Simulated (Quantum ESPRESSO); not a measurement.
# MgS (Niningerite): phonons by level of theory, part 2 of 3

Wanted: the same phonon run on MgS (Niningerite) at several levels.

Quantum ESPRESSO 7.5; DFT LDA, scalar-relativistic, plane waves, PseudoDojo norm-conserving pseudopotentials.

So far. Step 2 (A probe with smearing): A gap of 2.6 eV opens on this mesh, so the crystal is taken as an insulator; the start stands at -3.1 GPa. Step 4 (Ground state): The cell stands at -0.015 GPa, close enough for phonons.

### Step 5. Linear response at Γ

At q = 0 one unit cell holds all displacements; symmetry groups them into irreducible representations that are solved one by one. The response to a field gives ε∞ and the Born charges, which polar modes need.

ph.in

```
phonons
&inputph
   prefix = 'x'
   outdir = './tmp'
   fildyn = 'g.dyn'
   tr2_ph = 1.0d-18
   epsil = .true.
/
0.000000000000 0.000000000000 0.000000000000
```

Started as:

```bash
$ OMP_NUM_THREADS=1 mpirun -n 4 ph.x -nk 4 -in ph.in > ph.out
```

The program printed:

```text
[banners, grids, parts of the stress and lines that vanish by symmetry left out]
[banner, memory and clock lines left out]
Program PHONON v.7.5

     ./tmp/x.save/

     IMPORTANT: XC functional enforced from input :
     Exchange-correlation= PW
                           (   1   4   0   0   0   0   0)
     Any further DFT definition will be discarded
     Please, verify this is what you really want

     G-vector sticks info

     Reading collected, re-writing distributed wavefunctions in ./tmp/

     Number and degeneracy of irreps per q-point
       N         xq(1)         xq(2)         xq(3)   N irreps
       1   0.000000000   0.000000000   0.000000000       2
        3   3

     Calculation of q =    0.0000000   0.0000000   0.0000000

     phonons

     bravais-lattice index     =            0
     lattice parameter (alat)  =       6.8581  a.u.
     unit-cell volume          =     228.0874 (a.u.)^3
     number of atoms/cell      =            2
     number of atomic types    =            2
     kinetic-energy cut-off    =      84.0000  Ry
     charge density cut-off    =     336.0000  Ry
     convergence threshold     =      1.0E-18
     beta                      =       0.7000
     number of iterations used =            4
     Exchange-correlation= PW
                           (   1   4   0   0   0   0   0)

     celldm(1)=    6.85813  celldm(2)=    0.00000  celldm(3)=    0.00000
     celldm(4)=    0.00000  celldm(5)=    0.00000  celldm(6)=    0.00000

     crystal axes: (cart. coord. in units of alat)
               a(1) = (  0.0000  0.7071  0.7071 )
               a(2) = (  0.7071  0.0000  0.7071 )
               a(3) = (  0.7071  0.7071  0.0000 )

     reciprocal axes: (cart. coord. in units 2 pi/alat)
               b(1) = ( -0.7071  0.7071  0.7071 )
               b(2) = (  0.7071 -0.7071  0.7071 )
               b(3) = (  0.7071  0.7071 -0.7071 )

     Atoms inside the unit cell:

     Cartesian axes

     site n.  atom      mass           positions (alat units)
        1  Mg     24.3050   tau(    1) = (    0.00000    0.00000    0.00000  )
        2  S      32.0600   tau(    2) = (    0.70711    0.70711    0.70711  )

     Computing dynamical matrix for
                    q = (   0.0000000   0.0000000   0.0000000 )

     49 Sym.Ops. (with q -> -q+G )

     G cutoff =  400.3045  (  23589 G-vectors)     FFT grid: ( 45, 45, 45)
     number of k points=    16
                       cart. coord. in units 2pi/alat
        k(    1) = (   0.0000000   0.0000000   0.0000000), wk =   0.0092593
        k(    2) = (   0.1178511   0.1178511  -0.1178511), wk =   0.0740741
        k(    3) = (   0.2357023   0.2357023  -0.2357023), wk =   0.0740741
        [... further k-points left out ...]

     PseudoPot. # 1 for Mg read from file:
     ./pseudo/Mg.upf
     Pseudo is Norm-conserving, Zval = 10.0
     Using radial grid of 1510 points,  4 beta functions with:
                l(1) =   0
                l(2) =   0
                l(3) =   1
                l(4) =   1

     PseudoPot. # 2 for S  read from file:
     ./pseudo/S.upf
     Pseudo is Norm-conserving + core correction, Zval =  6.0
     Using radial grid of 1132 points,  6 beta functions with:
                l(1) =   0
                l(2) =   0
                l(3) =   1
                l(4) =   1
                l(5) =   2
                l(6) =   2

     Mode symmetry, O_h (m-3m)  point group:

     Electric field:
     Dielectric constant
     Born effective charges as d Force / d E

     Atomic displacements:
     There are    2 irreducible representations

     Representation     1      3 modes -  To be done

     Representation     2      3 modes -  To be done

     Alpha used in Ewald sum =   2.8000

     Electric Fields Calculation

      iter #   1   av.it.:   6.8
      thresh= 1.000E-02 alpha_mix =  0.700 |ddv_scf|^2 =  1.791E-07

      iter #   2   av.it.:  12.2
      thresh= 4.232E-05 alpha_mix =  0.700 |ddv_scf|^2 =  2.163E-08

      iter #   3   av.it.:  12.0
      thresh= 1.471E-05 alpha_mix =  0.700 |ddv_scf|^2 =  7.945E-11

      iter #   4   av.it.:  12.4
      thresh= 8.913E-07 alpha_mix =  0.700 |ddv_scf|^2 =  6.143E-13

      iter #   5   av.it.:  12.2
      thresh= 7.838E-08 alpha_mix =  0.700 |ddv_scf|^2 =  1.492E-14

      iter #   6   av.it.:  12.4
      thresh= 1.222E-08 alpha_mix =  0.700 |ddv_scf|^2 =  2.207E-17

      iter #   7   av.it.:  13.1
      thresh= 4.698E-10 alpha_mix =  0.700 |ddv_scf|^2 =  2.671E-19

     End of electric fields calculation

          Dielectric constant in cartesian axis

          (       5.855341751      -0.000000000      -0.000000000 )
          (      -0.000000000       5.855341751      -0.000000000 )
          (      -0.000000000      -0.000000000       5.855341751 )

          Effective charges (d Force / dE) in cartesian axis without acoustic sum rule applied (asr)

           atom    1  Mg    Mean Z*:        2.30051
      Ex  (        2.30051        0.00000       -0.00000 )
      Ey  (        0.00000        2.30051       -0.00000 )
      Ez  (       -0.00000       -0.00000        2.30051 )
           atom    2  S     Mean Z*:       -2.38301
      Ex  (       -2.38301        0.00000        0.00000 )
      Ey  (        0.00000       -2.38301        0.00000 )
      Ez  (        0.00000        0.00000       -2.38301 )

          Effective charges Sum: Mean:       -0.08250
             -0.08250        0.00000        0.00000
              0.00000       -0.08250        0.00000
              0.00000       -0.00000       -0.08250

          Effective charges (d Force / dE) in cartesian axis with asr applied:
           atom    1  Mg    Mean Z*:        2.34176
      E*x (        2.34176        0.00000       -0.00000 )
      E*y (        0.00000        2.34176       -0.00000 )
      E*z (       -0.00000       -0.00000        2.34176 )
           atom    2  S     Mean Z*:       -2.34176
      E*x (       -2.34176       -0.00000        0.00000 )
      E*y (       -0.00000       -2.34176        0.00000 )
      E*z (        0.00000        0.00000       -2.34176 )

     Representation #   1 modes #   1   2   3

     Self-consistent Calculation

      iter #   1   av.it.:   6.6
      thresh= 1.000E-02 alpha_mix =  0.700 |ddv_scf|^2 =  1.191E-07

      iter #   2   av.it.:  12.4
      thresh= 3.451E-05 alpha_mix =  0.700 |ddv_scf|^2 =  1.280E-08

      iter #   3   av.it.:  12.3
      thresh= 1.131E-05 alpha_mix =  0.700 |ddv_scf|^2 =  1.365E-10

      iter #   4   av.it.:  12.1
      thresh= 1.168E-06 alpha_mix =  0.700 |ddv_scf|^2 =  2.698E-13

      iter #   5   av.it.:  12.8
      thresh= 5.194E-08 alpha_mix =  0.700 |ddv_scf|^2 =  6.591E-15

      iter #   6   av.it.:  12.8
      thresh= 8.119E-09 alpha_mix =  0.700 |ddv_scf|^2 =  1.371E-17

      iter #   7   av.it.:  13.0
      thresh= 3.703E-10 alpha_mix =  0.700 |ddv_scf|^2 =  2.148E-19

     End of self-consistent calculation

     Convergence has been achieved

     Representation #   2 modes #   4   5   6

     Self-consistent Calculation

      iter #   1   av.it.:   8.8
      thresh= 1.000E-02 alpha_mix =  0.700 |ddv_scf|^2 =  1.679E-06

      iter #   2   av.it.:  13.1
      thresh= 1.296E-04 alpha_mix =  0.700 |ddv_scf|^2 =  3.439E-08

      iter #   3   av.it.:  12.9
      thresh= 1.854E-05 alpha_mix =  0.700 |ddv_scf|^2 =  2.793E-09

      iter #   4   av.it.:  12.8
      thresh= 5.285E-06 alpha_mix =  0.700 |ddv_scf|^2 =  1.719E-11

      iter #   5   av.it.:  13.0
      thresh= 4.146E-07 alpha_mix =  0.700 |ddv_scf|^2 =  8.818E-14

      iter #   6   av.it.:  13.1
      thresh= 2.969E-08 alpha_mix =  0.700 |ddv_scf|^2 =  1.794E-16

      iter #   7   av.it.:  13.2
      thresh= 1.339E-09 alpha_mix =  0.700 |ddv_scf|^2 =  1.032E-17

      iter #   8   av.it.:  13.6
      thresh= 3.213E-10 alpha_mix =  0.700 |ddv_scf|^2 =  3.449E-21

     End of self-consistent calculation

     Convergence has been achieved

     Number of q in the star =    1
     List of q in the star:
          1   0.000000000   0.000000000   0.000000000

          Dielectric constant in cartesian axis

          (       5.855341751      -0.000000000      -0.000000000 )
          (      -0.000000000       5.855341751      -0.000000000 )
          (      -0.000000000      -0.000000000       5.855341751 )

          Effective charges (d Force / dE) in cartesian axis without acoustic sum rule applied (asr)

           atom    1  Mg    Mean Z*:        2.30051
      Ex  (        2.30051        0.00000       -0.00000 )
      Ey  (        0.00000        2.30051       -0.00000 )
      Ez  (       -0.00000       -0.00000        2.30051 )
           atom    2  S     Mean Z*:       -2.38301
      Ex  (       -2.38301        0.00000        0.00000 )
      Ey  (        0.00000       -2.38301        0.00000 )
      Ez  (        0.00000        0.00000       -2.38301 )

          Effective charges Sum: Mean:       -0.08250
             -0.08250        0.00000        0.00000
              0.00000       -0.08250        0.00000
              0.00000       -0.00000       -0.08250

          Effective charges (d Force / dE) in cartesian axis with asr applied:
           atom    1  Mg    Mean Z*:        2.34176
      E*x (        2.34176        0.00000       -0.00000 )
      E*y (        0.00000        2.34176       -0.00000 )
      E*z (       -0.00000       -0.00000        2.34176 )
           atom    2  S     Mean Z*:       -2.34176
      E*x (       -2.34176       -0.00000        0.00000 )
      E*y (       -0.00000       -2.34176        0.00000 )
      E*z (        0.00000        0.00000       -2.34176 )

     Diagonalizing the dynamical matrix

     q = (    0.000000000   0.000000000   0.000000000 )

 **************************************************************************
     freq (    1) =       0.080030 [THz] =       2.669510 [cm-1]
     freq (    2) =       0.080030 [THz] =       2.669510 [cm-1]
     freq (    3) =       0.080030 [THz] =       2.669510 [cm-1]
     freq (    4) =       7.524222 [THz] =     250.981037 [cm-1]
     freq (    5) =       7.524222 [THz] =     250.981037 [cm-1]
     freq (    6) =       7.524222 [THz] =     250.981037 [cm-1]
 **************************************************************************

     Mode symmetry, O_h (m-3m)  point group:

     freq (   1-   3) =          2.7  [cm-1]   --> T_1u G_15  G_4- I
     freq (   4-   6) =        251.0  [cm-1]   --> T_1u G_15  G_4- I
```

Elapsed: 1.8 min, on 4 MPI ranks of Intel Xeon at 2.70GHz, shared host; 7.3 min of CPU time.

Numbers from this step:

| Property | Result |
| --- | --- |
| miss of the charge sum rule | 0.08250 e |
| largest acoustic frequency at the zone centre before the sum rule | 2.67 cm⁻¹ |
| highest optical zone-centre mode (no LO-TO term) | 251.0 cm⁻¹ |
| lowest optical zone-centre mode | 251.0 cm⁻¹ |
| mean high-frequency dielectric constant | 5.855 |
| largest Born charge in size (third of the trace) | 2.383 e |

Born charge (rows field, columns displacement), before the sum rule (e), principal values of the symmetric part by kind of site:

| atom | atoms with these values | low | middle | high | mean |
| --- | --- | --- | --- | --- | --- |
| Mg1 | 1 | 2.30 | 2.30 | 2.30 | 2.30 |
| S2 | 1 | -2.38 | -2.38 | -2.38 | -2.38 |

In full for Mg1:

```
2.30 0.00 0.00
0.00 2.30 0.00
0.00 0.00 2.30
```

High-frequency dielectric tensor:

```
5.86 0.00 0.00
0.00 5.86 0.00
0.00 0.00 5.86
```

The acoustic modes at Γ come out as far as 2.7 cm⁻¹ from zero, where they should vanish, a small numerical error; the Born charges miss their sum rule by 0.083 e, too much: mesh or cutoff is short for the field response.

### Step 6. Modes with the sum rule

A rigid shift of the crystal must cost nothing, but grids and finite bases break this; the acoustic sum rule is imposed before the matrix is diagonalised again. With Born charges the intensities follow, and the static dielectric tensor.

dynmat.in

```
&input
   fildyn = 'g.dyn'
   asr = 'simple'
   fileig = 'dynmat.eig'
   lperm = .true.
/
```

Started as:

```bash
$ dynmat.x -in dynmat.in > dynmat.out
```

The program printed:

```text
[banner, memory and clock lines left out]
Program DYNMAT v.7.5

     Reading Dynamical Matrix from file g.dyn
     ...Force constants read
     ...epsilon and Z* read
     A direction for q was not specified:TO-LO splitting will be absent

     Polarizability (A^3 units)
     multiply by 0.381906 for Clausius-Mossotti correction
        13.059144   -0.000000   -0.000000
        -0.000000   13.059144   -0.000000
        -0.000000   -0.000000   13.059144

     IR activities are in (D/A)^2/amu units

# mode   [cm-1]    [THz]      IR
    1      0.00    0.0000    0.0000
    2      0.00    0.0000    0.0000
    3      0.00    0.0000    0.0000
    4    250.96    7.5236    9.1517
    5    250.96    7.5236    9.1517
    6    250.96    7.5236    9.1517

Electronic dielectric permittivity tensor (relative, adimensional)
         5.855342   -0.000000   -0.000000
        -0.000000    5.855342   -0.000000
        -0.000000   -0.000000    5.855342

 ... with zone-center polar mode contributions
        15.024784    0.000000    0.000000
         0.000000   15.024784    0.000000
         0.000000    0.000000   15.024784
```

Wall time 0.68 s (1 thread).

This step gave:

```yaml
mean_static_dielectric_constant: 15.02
```

Unit eigenvectors of the mass-weighted matrix after the sum rule; no LO-TO term. Modes at Γ, with each element's share of the kinetic energy:

| mode | frequency (cm⁻¹) | symmetry | Mg % | S % |
| --- | --- | --- | --- | --- |
| 1 | 0.0 | acoustic | 43 | 57 |
| 2 | 0.0 | acoustic | 43 | 57 |
| 3 | 0.0 | acoustic | 43 | 57 |
| 4 | 251.0 | T1u | 57 | 43 |
| 5 | 251.0 | T1u | 57 | 43 |
| 6 | 251.0 | T1u | 57 | 43 |

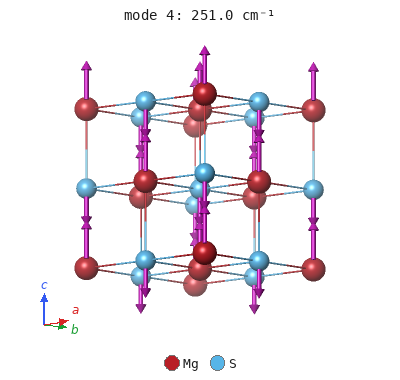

Displacement patterns of mode 4 at Γ; arrows are exaggerated. Some periodic images of atoms are drawn too.

Degenerate modes summed, no LO-TO term. Lines of the infrared spectrum (strongest = 100):

| position (cm⁻¹) | lines merged | label | IR intensity, relative |
| --- | --- | --- | --- |
| 251 | 3 | T1u | 100 |

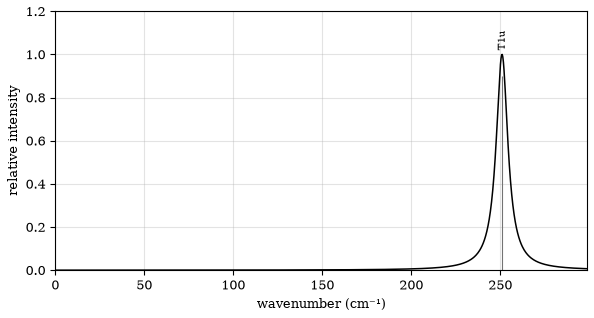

The infrared spectrum, broadened with Lorentzians of width 8 cm⁻¹; bars mark the lines.

Static dielectric tensor (ions relaxed, fixed cell):

```
15.02  0.00  0.00
 0.00 15.02  0.00
 0.00  0.00 15.02
```

The rule moves no optical mode by more than 0.1 cm⁻¹.

### Step 7. Modes along a direction of q (1 0 0)

A longitudinal polar mode sets up a macroscopic field that stiffens it; the term hangs on the direction from which q goes to zero.

dynmat.in

```
&input
   fildyn = 'g.dyn'
   asr = 'simple'
   fileig = 'dynmat.eig'
   q(1) = 1.0
   q(2) = 0.0
   q(3) = 0.0
/
```

Started as:

```bash
$ dynmat.x -in dynmat.in > dynmat.out
```

The program printed:

```text
[banner, memory and clock lines left out]
Program DYNMAT v.7.5

     Reading Dynamical Matrix from file g.dyn
     ...Force constants read
     ...epsilon and Z* read

     Polarizability (A^3 units)
     multiply by 0.381906 for Clausius-Mossotti correction
        13.059144   -0.000000   -0.000000
        -0.000000   13.059144   -0.000000
        -0.000000   -0.000000   13.059144

     IR activities are in (D/A)^2/amu units

# mode   [cm-1]    [THz]      IR
    1     -0.00   -0.0000    0.0000
    2     -0.00   -0.0000    0.0000
    3      0.00    0.0000    0.0000
    4    250.96    7.5236    9.1517
    5    250.96    7.5236    9.1517
    6    402.01   12.0518    9.1517
```

Wall time 0.77 s (1 thread).

Numbers from this step:

```
highest mode moved by the LO-TO term : 402.0 cm⁻¹
```

Zone-centre frequencies as printed; negative means imaginary. Modes:

| mode | frequency (cm⁻¹) |
| --- | --- |
| 1 | 0 |
| 2 | 0 |
| 3 | 0 |
| 4 | 251 |
| 5 | 251 |
| 6 | 402 |

The field moves one mode, from 251 to 402 cm⁻¹; the others stay.

### Step 8. Relaxation, PBEsol, PseudoDojo NC

Each level has its own equilibrium cell, and frequencies belong to that cell.

The potential files change with the level, under the same file names as before.

This step: DFT PBEsol, scalar-relativistic, plane waves, PseudoDojo norm-conserving pseudopotentials (Quantum ESPRESSO 7.5).

relax.in

```
&control
   calculation = 'vc-relax'
   prefix = 'x'
   outdir = './tmp'
   pseudo_dir = './pseudo'
   tprnfor = .true.
   tstress = .true.
   forc_conv_thr = 2.0d-05
   etot_conv_thr = 1.0d-07
   nstep = 40
/
&system
   ibrav = 0
   nat = 2
   ntyp = 2
   ecutwfc = 101
   occupations = 'fixed'
   nbnd = 10
/
&electrons
   conv_thr = 1.0d-11
   mixing_beta = 0.7
   electron_maxstep = 100
/
&ions
/
&cell
   press_conv_thr = 0.2
/
ATOMIC_SPECIES
 Mg     24.3050  Mg.upf
 S      32.0600  S.upf
CELL_PARAMETERS angstrom
     0.000000000    2.566206456    2.566206456
     2.566206456    0.000000000    2.566206456
     2.566206456    2.566206456    0.000000000
ATOMIC_POSITIONS crystal
 Mg     0.000000000   0.000000000   0.000000000
 S      0.500000000   0.500000000   0.500000000
K_POINTS automatic
 6 6 6 0 0 0
```

Started as:

```bash
$ OMP_NUM_THREADS=1 mpirun -n 4 pw.x -nk 4 -in relax.in > relax.out
```

The program printed:

```text
[banners, grids, parts of the stress and lines that vanish by symmetry left out]
[banner, memory and clock lines left out]
Program PWSCF v.7.5

[...]
kinetic-energy cutoff     =     101.0000  Ry
     charge density cutoff     =     404.0000  Ry
     scf convergence threshold =      1.0E-11
[...]
energy convergence thresh.=      1.0E-07
     force convergence thresh. =      2.0E-05
     press convergence thresh. =      2.0E-01
     Exchange-correlation= PBESOL
                           (   1   4  10   8   0   0   0)
[...]
48 Sym. Ops., with inversion, found
[...]
number of k points=    16
[...]
End of self-consistent calculation
[...]
highest occupied, lowest unoccupied level (ev):     6.7996    9.5819
!    total energy              =    -140.86191258 Ry
[...]
convergence has been achieved in  10 iterations
[...]
kinetic-energy cutoff     =     101.0000  Ry
     charge density cutoff     =     404.0000  Ry
     scf convergence threshold =      1.0E-13
[...]
press convergence thresh. =      2.0E-01
     Exchange-correlation= PBESOL
                           (   1   4  10   8   0   0   0)
[...]
48 Sym. Ops., with inversion, found
[...]
number of k points=    16
[...]
End of self-consistent calculation
[...]
highest occupied, lowest unoccupied level (ev):     6.4440    9.1668
!    total energy              =    -140.86248971 Ry
[...]
convergence has been achieved in  10 iterations
[...]
atom    1 type  1   force =     0.00000000    0.00000000   -0.00000000
     atom    2 type  2   force =     0.00000000    0.00000000   -0.00000000
     Total force =     0.000000     Total SCF correction =     0.000000
[...]
total   stress  (Ry/bohr**3)                   (kbar)     P=        0.06
[...]
XML data file, charge density, pseudopotentials, collected wavefunctions
```

It took 28 s on 4 MPI ranks.

Relaxation path:

| step | energy less that of the first step (eV) | largest force (eV/Å) | pressure (GPa) | volume (Å³) |
| --- | --- | --- | --- | --- |
| 1 | 0.0000 | 0.0000 | 2.49 | 33.80 |
| 2 | -0.0052 | 0.0000 | 1.40 | 34.23 |
| 3 | -0.0077 | 0.0000 | 0.27 | 34.71 |
| 4 | -0.0078 | 0.0000 | 0.01 | 34.83 |
| 5 | -0.0078 | 0.0000 | 0.00 | 34.83 |
| 6 | -0.0079 | 0.0000 | 0.01 | 34.83 |

| conventional cell, symmetrised | before | after | change |
| --- | --- | --- | --- |
| a (Å) | 5.132 | 5.184 | +1.0 % |
| b (Å) | 5.132 | 5.184 | +1.0 % |
| c (Å) | 5.132 | 5.184 | +1.0 % |
| volume (Å³/atom) | 16.90 | 17.41 | +3.0 % |

The relaxed structure:

```
Mg S
1.0
     0.00000    2.59197    2.59197
     2.59197    0.00000    2.59197
     2.59197    2.59197    0.00000
Mg S
1 1
Direct
  0.00000 0.00000 0.00000
  0.50000 0.50000 0.50000
```

Read from the output:

| Property | Result |
| --- | --- |
| volume per atom | 17.41 Å³ |
| pressure | 0.006000 GPa |
| gap on the k-mesh | 2.723 eV |

The volume changes by +3.0 % from the cell with which this run began.

(Continued in part 3 of 3.)

[Host names and launcher messages were left out of these logs when they were recorded.]

[Logs are printed without paths, hosts, clocks, repeated set-up lines and the standing remarks that a program may print on its own settings, such as how far it seeks lower states.]

[Hosts, paths, dates, database ids (printed as entryN), source tags and the programs' standing remarks are cut or masked in the printed files.]
